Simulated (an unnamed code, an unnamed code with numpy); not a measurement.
# Band extrema and thermoelectric coefficients of BN, part 3 of 3

Wanted: the gap, valleys, effective masses and constant-relaxation-time transport of BN.

unnamed code; DFT LDA, scalar-relativistic, plane waves, norm-conserving pseudopotentials.

So far. Step 5 (Bands over the whole zone): On this path the gap is indirect, 3.98 eV, with the valence top between Γ and S0 and the conduction bottom at F. The least direct gap is 4.64 eV. Step 8 (Curvature at the band edges): The refined gap is 3.982 eV, 80 meV under the value on the ground-state mesh, which misses an extremum.

## (9) Transport from the interpolated bands

Boltzmann transport with one relaxation time: doping only moves the chemical potential, and τ drops out of the Seebeck and Hall coefficients.

This step: DFT LDA, scalar-relativistic, plane waves, norm-conserving pseudopotentials (unnamed code with numpy post-processing).

Numbers from this step:

```
hole density-of-states mass at 300 K     : 5.83 m_e, all valleys
electron density-of-states mass at 300 K : 1.67 m_e, all valleys; rough where light
gap used                                 : 3.982 eV
```

Rigid bands, constant relaxation time; rows that the mesh does not resolve are left out; y agrees with x. Transport, by row, the first 40 of 48 rows:

```
T (K)  doping (cm^-3, + holes)  mu - E_VBM (eV)  S x (uV/K)  S z (uV/K)  sigma/tau x (1/(Ω m s))  sigma/tau z (1/(Ω m s))  kappa_e/tau x (W/(m K s))  kappa_e/tau z (W/(m K s))  S² sigma/tau x (W/(m K² s))  S² sigma/tau z (W/(m K² s))  R_H, B along z (cm³/C)  Lorenz number (1e-8 V²/K²)  conductivity mass (m_e)  minority/majority carriers  mean S with tau ~ 1/DOS (uV/K)
  300                 -1.00e21            4.186       -53.2       -51.8                  6.20e19                  3.24e19                    4.35e14                    2.26e14                      1.76e11                      8.68e10                -0.00162                        2.34                    0.541                    1.70e-71                           -28.9
  300                 -3.00e20            4.072      -104.9      -103.7                  1.94e19                  1.03e19                    1.25e14                    6.63e13                      2.13e11                      1.11e11                -0.00594                        2.15                    0.517                    4.70e-69                           -71.5
  300                 -1.00e20            4.014      -176.4      -175.8                  6.57e18                  3.52e18                    3.93e13                    2.08e13                      2.04e11                      1.09e11                 -0.0182                        1.99                    0.508                    1.30e-67                          -135.4
  300                 -3.00e19            3.971      -270.5      -269.9                  1.98e18                  1.06e18                    1.13e13                    6.04e12                      1.45e11                      7.74e10                 -0.0611                         1.9                    0.504                    2.20e-66                          -224.9
  300                 -1.00e19             3.94      -362.3      -361.6                  6.63e17                  3.55e17                    3.73e12                    1.99e12                      8.70e10                      4.65e10                  -0.183                        1.87                    0.503                    2.30e-65                            -315
  300                 -3.00e18            3.908        -465      -464.3                  1.99e17                  1.07e17                    1.11e12                    5.94e11                      4.30e10                      2.30e10                  -0.612                        1.86                    0.503                    2.70e-64                          -417.1
  300                 -1.00e18            3.879      -559.4      -558.7                  6.63e16                  3.56e16                    3.71e11                    1.98e11                      2.08e10                      1.11e10                   -1.84                        1.86                    0.502                    2.40e-63                          -511.3
  300                 -1.00e17            3.819      -757.7      -756.9                  6.63e15                  3.56e15                    3.70e10                    1.98e10                       3.81e9                       2.04e9                   -18.4                        1.86                    0.502                    2.40e-61                          -709.5
  300                  1.00e17           0.2112       894.6       897.4                  4.28e15                  7.63e14                    1.94e10                     3.53e9                       3.43e9                       6.14e8                    59.1                        1.51                    0.907                    2.50e-61                           885.8
  300                  1.00e18           0.1516       696.2         699                  4.28e16                  7.63e15                    1.94e11                    3.53e10                      2.07e10                       3.73e9                    5.91                        1.51                    0.907                    2.40e-63                           687.4
  300                  3.00e18           0.1232       601.5       604.4                  1.28e17                  2.29e16                    5.81e11                    1.06e11                      4.65e10                       8.36e9                    1.97                        1.51                    0.907                    2.70e-64                           592.8
  300                  1.00e19           0.0918       497.8       500.6                  4.28e17                  7.63e16                    1.94e12                    3.54e11                      1.06e11                      1.91e10                   0.591                        1.51                    0.907                    2.40e-65                           489.1
  300                  3.00e19           0.0628       403.2         406                  1.28e18                  2.29e17                    5.85e12                    1.07e12                      2.09e11                      3.77e10                   0.197                        1.52                    0.907                    2.60e-66                           394.8
  300                  1.00e20           0.0296       299.8       302.6                  4.28e18                  7.64e17                    1.98e13                    3.62e12                      3.84e11                      6.99e10                  0.0589                        1.55                    0.907                    2.20e-67                           292.2
  300                  3.00e20          -0.0051       206.2         209                  1.28e19                  2.30e18                    6.22e13                    1.14e13                      5.44e11                      1.00e11                  0.0195                        1.62                    0.909                    1.90e-68                           200.3
  300                  1.00e21          -0.0609       108.6       111.5                  4.23e19                  7.71e18                    2.38e14                    4.41e13                      4.99e11                      9.57e10                 0.00571                        1.87                    0.915                    6.60e-70                           104.6
  600                 -1.00e21            4.173      -102.4       -98.4                  6.08e19                  3.15e19                    8.09e14                    4.03e14                      6.39e11                      3.05e11                -0.00156                         2.2                    0.552                    7.10e-36                           -58.9
  600                 -3.00e20            4.047      -177.2      -174.4                  1.90e19                  9.99e18                    2.31e14                    1.18e14                      5.95e11                      3.04e11                -0.00567                        2.02                     0.53                    2.70e-34                          -129.6
  600                 -1.00e20            3.969      -261.7      -259.3                  6.39e18                  3.39e18                    7.48e13                    3.84e13                      4.38e11                      2.28e11                 -0.0174                        1.94                    0.523                    3.70e-33                          -211.1
  600                 -3.00e19            3.899      -361.6      -359.4                  1.93e18                  1.02e18                    2.21e13                    1.14e13                      2.52e11                      1.32e11                 -0.0585                         1.9                     0.52                    4.70e-32                          -309.6
  600                 -1.00e19             3.84      -455.2        -453                  6.43e17                  3.41e17                    7.35e12                    3.78e12                      1.33e11                      7.00e10                  -0.176                        1.89                    0.519                    4.50e-31                          -402.7
  600                 -3.00e18            3.777      -558.5      -556.3                  1.93e17                  1.02e17                    2.20e12                    1.13e12                      6.02e10                      3.17e10                  -0.586                        1.89                    0.519                    5.00e-30                          -505.9
  600                 -1.00e18             3.72      -653.1      -650.9                  6.44e16                  3.42e16                    7.33e11                    3.77e11                      2.74e10                      1.45e10                   -1.76                        1.89                    0.519                    4.50e-29                          -600.4
  600                 -1.00e17            3.601      -851.5      -849.3                  6.44e15                  3.42e15                    7.33e10                    3.77e10                       4.67e9                       2.46e9                   -17.6                        1.89                    0.519                    4.50e-27                          -798.7
  600                  1.00e17           0.4648       956.6       961.7                  4.20e15                  7.71e14                    3.74e10                     7.30e9                       3.85e9                       7.13e8                    56.3                        1.49                    0.921                    4.50e-27                           948.8
  600                  1.00e18           0.3457       758.2       763.3                  4.20e16                  7.71e15                    3.74e11                    7.30e10                      2.42e10                       4.49e9                    5.63                        1.49                    0.921                    4.50e-29                           750.4
  600                  3.00e18           0.2889       663.5       668.6                  1.26e17                  2.31e16                    1.12e12                    2.19e11                      5.55e10                      1.03e10                    1.88                        1.49                    0.921                    5.00e-30                           655.7
  600                  1.00e19           0.2264       559.8       564.9                  4.20e17                  7.71e16                    3.75e12                    7.31e11                      1.32e11                      2.46e10                   0.563                        1.49                    0.922                    4.50e-31                             552
  600                  3.00e19           0.1691       465.2       470.2                  1.26e18                  2.32e17                    1.13e13                    2.20e12                      2.73e11                      5.12e10                   0.188                         1.5                    0.922                    5.00e-32                           457.4
  600                  1.00e20           0.1048       361.5       366.6                  4.20e18                  7.72e17                    3.79e13                    7.40e12                      5.49e11                      1.04e11                  0.0562                        1.51                    0.922                    4.30e-33                           353.8
  600                  3.00e20           0.0422       267.2       272.4                  1.26e19                  2.32e18                    1.16e14                    2.28e13                      8.97e11                      1.72e11                  0.0186                        1.55                    0.924                    4.30e-34                           259.5
  600                  1.00e21          -0.0418       165.4       171.1                  4.15e19                  7.76e18                    4.19e14                    8.28e13                      1.14e12                      2.27e11                 0.00546                        1.69                    0.931                    2.50e-35                           157.6
  900                 -1.00e21             4.15      -145.3      -136.5                  5.91e19                  3.00e19                    1.15e15                    5.24e14                      1.25e12                      5.59e11                -0.00147                        2.12                     0.57                    7.40e-24                           -86.8
  900                 -3.00e20            4.005      -229.7      -223.1                  1.84e19                  9.51e18                    3.37e14                    1.58e14                      9.69e11                      4.73e11                -0.00534                           2                    0.548                    1.60e-22                          -170.8
  900                 -1.00e20            3.904      -318.1      -312.1                  6.19e18                  3.22e18                    1.11e14                    5.25e13                      6.26e11                      3.14e11                 -0.0164                        1.95                    0.542                    1.80e-21                          -258.4
  900                 -3.00e19            3.805      -419.5      -413.8                  1.86e18                  9.72e17                    3.30e13                    1.57e13                      3.28e11                      1.66e11                  -0.055                        1.93                     0.54                    2.10e-20                          -359.5
  900                 -1.00e19            3.718      -513.5      -507.8                  6.22e17                  3.24e17                    1.10e13                    5.23e12                      1.64e11                      8.37e10                  -0.165                        1.93                    0.539                    1.90e-19                          -453.4
  900                 -3.00e18            3.624      -617.1      -611.4                  1.87e17                  9.74e16                    3.29e12                    1.57e12                      7.10e10                      3.64e10                  -0.552                        1.92                    0.539                    2.20e-18                          -556.8
  900                 -1.00e18            3.538      -711.7        -706                  6.22e16                  3.25e16                    1.10e12                    5.22e11                      3.15e10                      1.62e10                   -1.66                        1.92                    0.539                    2.00e-17                          -651.4
  900                 -1.00e17             3.36      -910.1      -904.4                  6.22e15                  3.25e15                    1.10e11                    5.22e10                       5.15e9                       2.66e9                   -16.6                        1.92                    0.539                    2.00e-15                          -849.8
```

Mean of the diagonal. The Seebeck coefficient by p-type doping:

| p-type doping (cm^-3) | 300 K (μV/K) | 600 K (μV/K) | 900 K (μV/K) |
| --- | --- | --- | --- |
| 1.0e17 | 896 | 958 | 996 |
| 1.0e18 | 697 | 760 | 798 |
| 3.0e18 | 602 | 665 | 703 |
| 1.0e19 | 499 | 562 | 599 |
| 3.0e19 | 404 | 467 | 505 |
| 1.0e20 | 301 | 363 | 401 |
| 3.0e20 | 207 | 269 | 307 |
| 1.0e21 | 110 | 167 | 204 |

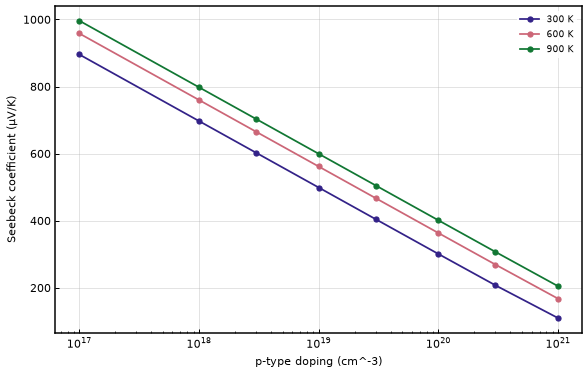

Seebeck coefficient, plotted against p-type doping.

The density of states has structure finer than the step of the table below, so its rows give means over 0.5 eV, whole bins alone (the curve runs from -1.5 to 5.46 eV). Peaks (eV: height): -1.42: 0.788, 5.18: 0.776.

The density of states by energy, zero at the valence-band maximum; means over each step:

```
energy (eV)  density of states (states/eV/cell)
       -1.0                               0.577
       -0.5                               0.482
        0.0                               0.155
        0.5                                   0
        1.0                                   0
        1.5                                   0
        2.0                                   0
        2.5                                   0
        3.0                                   0
        3.5                                   0
        4.0                              0.0527
        4.5                               0.396
        5.0                               0.611
```

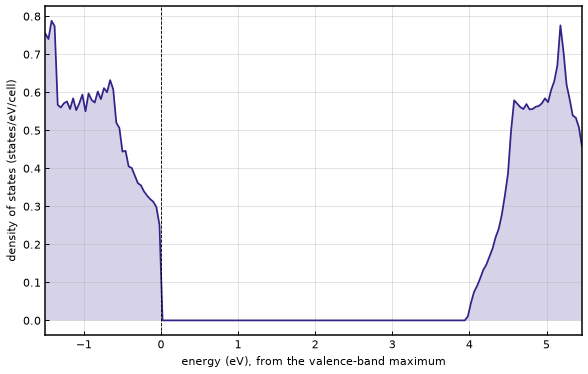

Density of states against energy.

Settings: bands on 18×18×18 points, 3252 star functions (5 a point), sums on 112×112×112; no shift of the gap.

The thermal density-of-states mass of electrons, 1.7 mₑ, agrees with 1.6 mₑ from the curvature and the valley count.

## (10) Results

```yaml
gap: 3.982 eV, indirect
valence_band_maximum: k = (0, 0.31, -0.3)
conduction_band_minimum: F
electron_masses_m: 0.218, 0.914, 2.47
electron_valleys: 3
hole_masses_m: 0.597, 0.61, 15.3
hole_valleys: 6
seebeck_coefficient_at_300_k_n_type_1e19_cm_minus3_x_y_z: -362, -362, -362 µV/K
seebeck_coefficient_at_300_k_p_type_1e19_cm_minus3_x_y_z: 498, 498, 501 µV/K
```

BN has an indirect gap of 3.98 eV at this level, from k = (0, 0.31, -0.3) to F, with conductivity masses of 0.49 mₑ (from the curvature) for electrons and 0.89 mₑ for holes. The conduction valley is strongly anisotropic: its heaviest mass is 11 times its lightest. At 1e20 cm⁻³ and 300 K the power factor over τ is larger for holes, by a factor of 1.6; equal relaxation times are assumed, which favours heavy bands. Between 1e17 and 1e18 cm⁻³ the Seebeck coefficient of holes falls by 198 µV/K, the (k/e) ln 10 = 198 µV/K a decade of a non-degenerate gas. At 300 K and 1e18 cm⁻³ the holes give a Lorenz number of 1.51e-8 V²/K², against 1.86e-8 for one parabolic band: bands that are flat along one direction or narrow against kT pull it down (1.49e-8 in two dimensions). Semilocal functionals usually give gaps that are too small, and light masses that are too light along with them. A valley off the symmetry points is so flat that its masses mean little at room temperature.

Wall times in the study that this comes from, which may hold more runs than are used here (unnamed code, LDA, BN, 2 atoms, cutoff 1142.9 eV), all on 4 threads of AMD EPYC (Zen 3), shared host:

| run | k-mesh | dense mesh | runs | wall time |
| --- | --- | --- | --- | --- |
| SCF | 9×9×9 | – | 1 | 2.5 s |
| cell relaxation | 12×12×12 | – | 2 | 19 to 31 s each |
| SCF, dense-mesh levels and bands, from a saved state | 12×12×12 | 18×18×18 | 1 | 17 s |
| SCF and states at listed k-points, from a saved state | 12×12×12 | – | 3 | 5.8 to 8.2 s each |

Each time is that of one step. Some steps read the files of earlier runs, which need not all be listed here.

[Launcher and loader lines and one remark on files are left out of these logs.]

[Logs are printed without paths, hosts, clocks, repeated set-up lines and the standing remarks that a program may print on its own settings, such as how far it seeks lower states.]

[Hosts, paths, dates, database ids (printed as entryN), source tags and the programs' standing remarks are cut or masked in the printed files.]
